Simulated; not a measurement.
**CH₃F₂In: reading failed and doubtful runs**

Aim: try 4 inputs for CH₃F₂In as typed, read how each ends, and find what has to change.

The runs use an electronic-structure code, Gaussian basis; the settings change from run to run.

## (1) The relaxed structure

An earlier PBE0-D4 in a triple-zeta def2 set relaxation fixed the geometry. In takes a core potential in def2 sets; no spin-orbit term is included.

SMILES `F[CH](F)[InH2]`, 7 atoms, charge 0, spin multiplicity 1.

Atoms are counted from 1 here; the program's logs count them from 0.

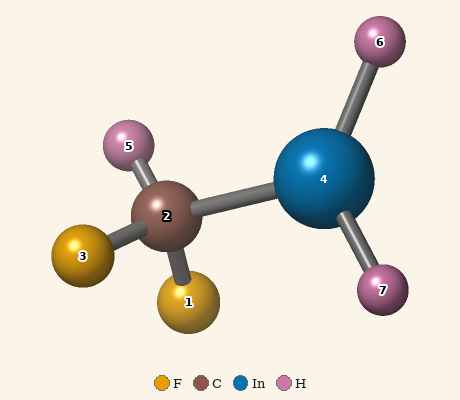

The structure; fluorine amber, carbon brown, indium blue, hydrogen pink; atoms are numbered from 1 in the order of the file.

## (2) Input 1

in.yaml reads:

```yaml
crystal:
  periodic: [false, false, false]
  atoms:
    - {symbol: F, position_ang: [0.114083, -2.224245, 0.864485]}
    - {symbol: C, position_ang: [0.713675, -0.620785, 0.775598]}
    - {symbol: F, position_ang: [2.280652, -0.710312, 0.086427]}
    - {symbol: In, position_ang: [-0.931565, 0.889753, -0.860857]}
    - {symbol: H, position_ang: [0.876456, -0.190634, 2.065391]}
    - {symbol: H, position_ang: [-1.880781, 2.643139, -0.046239]}
    - {symbol: H, position_ang: [-1.172532, 0.213096, -2.884793]}
basis:
  gaussian: {orbitals: ANO-RCC-VTZP, fitting: {mean_field: cc-pVTZ-jkfit}}
hamiltonian: {xc: {name: B3LYP}}
output: {forces: true}
```

Command:

```console
$ dft run in.yaml --threads 2 --pin off --events-out ev --progress --plain --max-ram 4352MiB
```

What it wrote:

```text
Functional definition: B3LYP
  name "B3LYP"
  cite "Stephens, Devlin, Chabalowski & Frisch, J. Phys. Chem. 98, 11623 (1994) doi:10.1021/j100096a001"
  cite "Becke, Phys. Rev. A 38, 3098 (1988) doi:10.1103/PhysRevA.38.3098"
  cite "Lee, Yang & Parr, Phys. Rev. B 37, 785 (1988) doi:10.1103/PhysRevB.37.785"
  cite "Vosko, Wilk & Nusair, Can. J. Phys. 58, 1200 (1980) doi:10.1139/p80-159"
  parameter a0 = 0.2
  parameter ax = 0.72
  parameter ac = 0.81
  exchange = (1 - a0 - ax)*slater_x + ax*b88_x + a0*exact_x
  correlation = (1 - ac)*vwn_rpa_c + ac*lyp_c
Error: <dir> the basis set cc-pVTZ-JKFIT has no functions for In
```

Run time: 0.1 s. Hardware: 2 threads of Arm Neoverse V2, shared host.

Diagnosis: Refused before any calculation. The fitting set named has no entry for an element of this molecule. Cure: leave the fitting key out, or name a set that covers all elements and suits the basis. Its coordinates are also moved off the relaxed structure.

## (3) Input 2

in.yaml reads:

```yaml
crystal:
  periodic: [false, false, false]
  atoms:
    - {symbol: F, position_ang: [0.091267, -1.779396, 0.691588]}
    - {symbol: C, position_ang: [0.570940, -0.496628, 0.620479]}
    - {symbol: F, position_ang: [1.824522, -0.568250, 0.069141]}
    - {symbol: In, position_ang: [-0.745252, 0.711803, -0.688685]}
    - {symbol: H, position_ang: [0.701165, -0.152507, 1.652313]}
    - {symbol: H, position_ang: [-1.504625, 2.114511, -0.036992]}
    - {symbol: H, position_ang: [-0.938026, 0.170477, -2.307834]}
basis:
  gaussian: {orbitals: def2-TZVPD}
hamiltonian: {xc: {name: HF}}
correlation: {method: mp2, frozen_orbitals: {F: 9}}
scf: {lower_state_search: light}
output: {forces: true}
```

Launched as before.

What it wrote:

```text
Functional definition: HF
  name "HF"
  cite "Fock, Z. Phys. 61, 126 (1930) doi:10.1007/BF01340294"
  parent pbe
  exchange = exact_x
  correlation = 0
Error: "frozen_orbitals" has no count for C
```

Run time: 0.05 s. Hardware: 2 threads of Arm Neoverse V2, shared host.

Diagnosis: The program refused the input. Frozen orbitals are typed for one element alone, and the program wants a count for each. To mend it, leave frozen_orbitals out, or give every element a count that its core really has.

## (4) Input 3

in.yaml reads:

```yaml
crystal:
  periodic: [false, false, false]
  atoms:
    - {symbol: F, position_ang: [0.172469, -3.362572, 1.306912]}
    - {symbol: C, position_ang: [1.078921, -0.938492, 1.172535]}
    - {symbol: F, position_ang: [3.447848, -1.073836, 0.130658]}
    - {symbol: In, position_ang: [-1.408323, 1.345113, -1.301427]}
    - {symbol: H, position_ang: [1.325010, -0.288197, 3.122421]}
    - {symbol: H, position_ang: [-2.843330, 3.995849, -0.069904]}
    - {symbol: H, position_ang: [-1.772613, 0.322155, -4.361176]}
basis:
  gaussian: {orbitals: STO-3G}
total_charge: 1
magnetization: {spin_polarized: true, initial_magnetization: 1}
hamiltonian: {xc: {name: HF}}
correlation: {method: ccsd_t, diis_vectors: 2}
```

The command is unchanged.

What it wrote:

```text
Functional definition: HF
  name "HF"
  cite "Fock, Z. Phys. 61, 126 (1930) doi:10.1007/BF01340294"
  parent pbe
  exchange = exact_x
  correlation = 0
587 factors; integrals over basis functions are off by at most 3.2e-5 eV
mean field evaluation 1: about -160977.6890 eV, gradient 1.8e1 eV
mean field evaluation 2: about -160977.7025 eV, gradient 1.8e1 eV
mean field evaluation 4: about -160984.8087 eV, gradient 1.2e1 eV
mean field evaluation 8: about -160987.1878 eV, gradient 1.3e1 eV
mean field evaluation 16: about -161018.1755 eV, gradient 2.9e-2 eV
mean field evaluation 32: about -161018.2471 eV, gradient 5.5e-4 eV
mean field evaluation 64: about -161018.1863 eV, gradient 2.7e-2 eV
mean field evaluation 96: about -161018.0518 eV, gradient 2.0e-2 eV
mean field evaluation 128: about -161018.1575 eV, gradient 1.3e0 eV
mean field evaluation 160: about -161018.2356 eV, gradient 3.2e-2 eV
mean field evaluation 192: about -161017.3763 eV, gradient 2.9e-1 eV
mean field evaluation 224: about -161018.2527 eV, gradient 5.3e-9 eV
mean field evaluation 256: about -160991.6631 eV, gradient 1.4e1 eV
mean field evaluation 288: about -161018.2489 eV, gradient 2.2e-2 eV
mean field evaluation 320: about -161017.7408 eV, gradient 6.8e-1 eV
mean field evaluation 352: about -161018.2580 eV, gradient 3.5e-2 eV
mean field evaluation 384: about -161018.2430 eV, gradient 1.5e-1 eV
mean field evaluation 416: about -161018.1693 eV, gradient 1.1e-1 eV
mean field evaluation 448: about -161018.1597 eV, gradient 1.1e-1 eV
mean field evaluation 480: about -161018.1727 eV, gradient 1.0e-1 eV
mean field evaluation 512: about -161018.0593 eV, gradient 3.4e-2 eV
mean field evaluation 544: about -161017.9114 eV, gradient 5.2e-3 eV
mean field evaluation 576: about -161017.4835 eV, gradient 2.4e-2 eV
mean field evaluation 608: about -161017.4863 eV, gradient 3.3e-1 eV
mean field evaluation 640: about -161017.4658 eV, gradient 1.2e-1 eV
mean field evaluation 672: about -161017.3664 eV, gradient 2.5e-1 eV
mean field evaluation 704: about -161017.3779 eV, gradient 1.2e-2 eV
mean field evaluation 736: about -161017.3350 eV, gradient 1.1e-1 eV
mean field evaluation 768: about -161016.4441 eV, gradient 1.3e-4 eV
mean field evaluation 800: about -161016.4728 eV, gradient 3.2e-1 eV
mean field evaluation 832: about -161016.3640 eV, gradient 1.2e-1 eV
mean field evaluation 864: about -161016.3604 eV, gradient 1.1e-1 eV
mean field evaluation 896: about -161016.3835 eV, gradient 6.9e-2 eV
mean field evaluation 928: about -161016.4100 eV, gradient 2.8e-1 eV
mean field evaluation 960: about -161016.4180 eV, gradient 2.6e-4 eV
mean field evaluation 992: about -160989.2269 eV, gradient 1.2e1 eV
mean field evaluation 1024: about -160987.1660 eV, gradient 6.3e0 eV
mean field evaluation 1056: about -160986.9848 eV, gradient 6.6e0 eV
mean field evaluation 1088: about -161003.8134 eV, gradient 9.8e0 eV
mean field evaluation 1120: about -160981.9579 eV, gradient 7.9e-1 eV
mean field evaluation 1152: about -161017.3518 eV, gradient 4.1e-2 eV
mean field -161018.25275905 eV, -5917.3116468035 hartree, gradient 2.4e-6 eV, S^2 3.625120; 39 other end points of the search recorded, 0 dependent functions left out
determinant -161018.25275905 eV, -5917.3116468035 hartree, with singles and doubles -161020.05389925 eV, -5917.3778374848 hartree
determinant -161018.25273980 eV, -5917.3116460961 hartree, with singles and doubles -161020.05386093 eV, -5917.3778360765 hartree
determinant -161018.25270744 eV, -5917.3116449067 hartree, with singles and doubles -161020.05390959 eV, -5917.3778378647 hartree
determinant -161018.25268676 eV, -5917.3116441467 hartree, with singles and doubles -161020.05387161 eV, -5917.3778364691 hartree
determinant -161018.24712743 eV, -5917.3114398451 hartree, with singles and doubles -161020.07254759 eV, -5917.3785227989 hartree
determinant -161018.24710832 eV, -5917.3114391427 hartree, with singles and doubles -161020.07250935 eV, -5917.3785213934 hartree
determinant -161018.21670133 eV, -5917.3103217064 hartree, with singles and doubles -161020.03213170 eV, -5917.3770375423 hartree
determinant -161018.05914708 eV, -5917.3045316948 hartree, with singles and doubles -161019.88056916 eV, -5917.3714677216 hartree
determinant -161018.05529081 eV, -5917.3043899792 hartree, with singles and doubles -161019.72237087 eV, -5917.3656540417 hartree
determinant -161017.91147294 eV, -5917.2991047700 hartree, with singles and doubles -161019.52645845 eV, -5917.3584543928 hartree
determinant -161017.48627147 eV, -5917.2834789045 hartree, with singles and doubles -161019.09759717 eV, -5917.3426940317 hartree
determinant -161017.48621501 eV, -5917.2834768295 hartree, with singles and doubles -161019.09757048 eV, -5917.3426930508 hartree
determinant -161017.47808141 eV, -5917.2831779250 hartree, with singles and doubles -161019.09439844 eV, -5917.3425764806 hartree
determinant -161017.47339969 eV, -5917.2830058750 hartree, with singles and doubles -161019.08933822 eV, -5917.3423905210 hartree
determinant -161017.47337037 eV, -5917.2830047977 hartree, with singles and doubles -161019.08929790 eV, -5917.3423890393 hartree
determinant -161017.37904657 eV, -5917.2795384621 hartree, with singles and doubles -161019.79200208 eV, -5917.3682129416 hartree
determinant -161017.37867996 eV, -5917.2795249893 hartree, with singles and doubles -161019.79350219 eV, -5917.3682680695 hartree
determinant -161017.37082035 eV, -5917.2792361541 hartree, with singles and doubles -161019.84386747 eV, -5917.3701189595 hartree
determinant -161016.44410038 eV, -5917.2451798230 hartree, with singles and doubles -161017.94199979 eV, -5917.3002266111 hartree
determinant -161016.44372224 eV, -5917.2451659269 hartree, with singles and doubles -161017.94008622 eV, -5917.3001562889 hartree
determinant -161016.43425828 eV, -5917.2448181328 hartree, with singles and doubles -161017.85636906 eV, -5917.2970797400 hartree
determinant -161016.43347253 eV, -5917.2447892568 hartree, with singles and doubles -161017.85332608 eV, -5917.2969679125 hartree
determinant -161016.41804435 eV, -5917.2442222818 hartree, with singles and doubles -161017.90805070 eV, -5917.2989790051 hartree
determinant -161016.40942830 eV, -5917.2439056478 hartree, with singles and doubles -161017.84640218 eV, -5917.2967134639 hartree
determinant -161018.25275905 eV, -5917.3116468035 hartree, with singles and doubles -161020.32710124 eV, -5917.3878774729 hartree
determinant -161018.25273980 eV, -5917.3116460961 hartree, with singles and doubles -161020.32706313 eV, -5917.3878760724 hartree
determinant -161018.25270744 eV, -5917.3116449067 hartree, with singles and doubles -161020.32714769 eV, -5917.3878791799 hartree
determinant -161018.25268676 eV, -5917.3116441467 hartree, with singles and doubles -161020.32710896 eV, -5917.3878777566 hartree
determinant -161018.24712743 eV, -5917.3114398451 hartree, with singles and doubles -161020.32680577 eV, -5917.3878666146 hartree
determinant -161018.24710832 eV, -5917.3114391427 hartree, with singles and doubles -161020.32677033 eV, -5917.3878653122 hartree
determinant -161018.21670133 eV, -5917.3103217064 hartree, with singles and doubles -161020.28586971 eV, -5917.3863622422 hartree
Error: SIGTERM received: run cancelled behind 1167 evaluations of the mean field
```

Wall time 92 s (2 threads of Arm Neoverse V2, shared host).

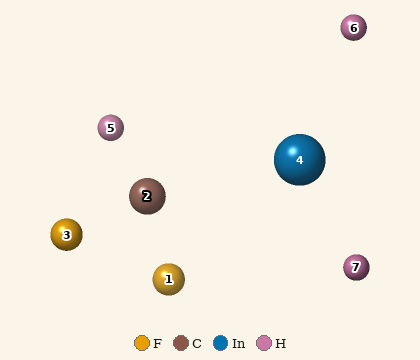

The geometry of this input.

What is wrong: Time ran out. The coordinates are in bohr but typed as ångström. The shortest distance is 2.07 Å (C2–H5), against 1.10 Å in the relaxed molecule. It also asks for charge 1 and multiplicity 2, another species or state than the molecule above. Fix: take the coordinates from the file in ångström, and set charge and spin to those of the species named.

## (5) Input 4

in.yaml reads:

```yaml
crystal:
  periodic: [false, false, false]
  atoms:
    - {symbol: F, position_ang: [0.091267, -1.779396, 0.691588]}
    - {symbol: C, position_ang: [0.570940, -0.496628, 0.620479]}
    - {symbol: F, position_ang: [1.824522, -0.568250, 0.069141]}
    - {symbol: In, position_ang: [-0.745252, 0.711803, -0.688685]}
    - {symbol: H, position_ang: [0.701165, -0.152507, 1.652313]}
    - {symbol: H, position_ang: [-1.504625, 2.114511, -0.036992]}
    - {symbol: H, position_ang: [-0.938026, 0.170477, -2.307834]}
basis:
  gaussian: {orbitals: def2-mTZVP}
magnetization: {spin_polarized: true, initial_magnetization: 8}
hamiltonian: {xc: {name: PBE0}}
correlation: {method: rpa}
scf: {lower_state_search: full}
```

Same command.

What it wrote, cut to the lines that bear on the results:

```text
Functional definition: PBE0
  name "PBE0"
  cite "Adamo & Barone, J. Chem. Phys. 110, 6158 (1999) doi:10.1063/1.478522"
  cite "Perdew, Burke & Ernzerhof, Phys. Rev. Lett. 77, 3865 (1996) doi:10.1103/PhysRevLett.77.3865"
  parent pbe
[...]
1017 factors; integrals over basis functions are off by at most 9.8e-4 eV
[...]
mean field -11659.86586980 eV, -428.4921673744 hartree, gradient 7.1e-6 eV, S^2 20.009334; 12 other end points of the search recorded, 0 dependent functions left out
7 core orbitals not correlated: weight in the atoms' cores, before any rotation towards them, 1.000 or more for the frozen orbitals, at most 0.000 for the correlated occupied ones
reference -11610.47394460 eV, -426.6770476023 hartree; 21, 13 occupied and 74, 82 virtual orbitals, 1017 factors
Total energy: -11634.71911596 eV, -427.5680412157 hartree
```

It took 37 s on 2 threads of Arm Neoverse V2, shared host.

What is wrong: The run converged, but a converged run isn't a right one. The spin is set far too high for this molecule. It asks for 8 unpaired electrons; the ground state has 0. Its energy belongs to an excited spin state, not the ground state. Fix: set initial_magnetization back to that of the ground state.

## (6) How the tries ended

| input | level | ended | cause | time |
| --- | --- | --- | --- | --- |
| 1 | B3LYP/ANO-RCC-VTZP | refused | the fitting set named has no entry for an element of this molecule | 0.1 s |
| 2 | MP2/def2-TZVPD | refused | frozen orbitals are typed for one element alone, and the program wants a count for each | 0.05 s |
| 3 | CCSD(T)/STO-3G | timeout | the coordinates are in bohr but typed as ångström | 92 s |
| 4 | RPA/def2-mTZVP | converged | the spin is set far too high for this molecule | 37 s |

**Reading.** 2 refused, 1 timeout, 1 converged. A refusal costs next to no computing time. The dangerous case is the input that converges on a wrong geometry, charge, spin, basis or grid: often only a look at the input shows it.
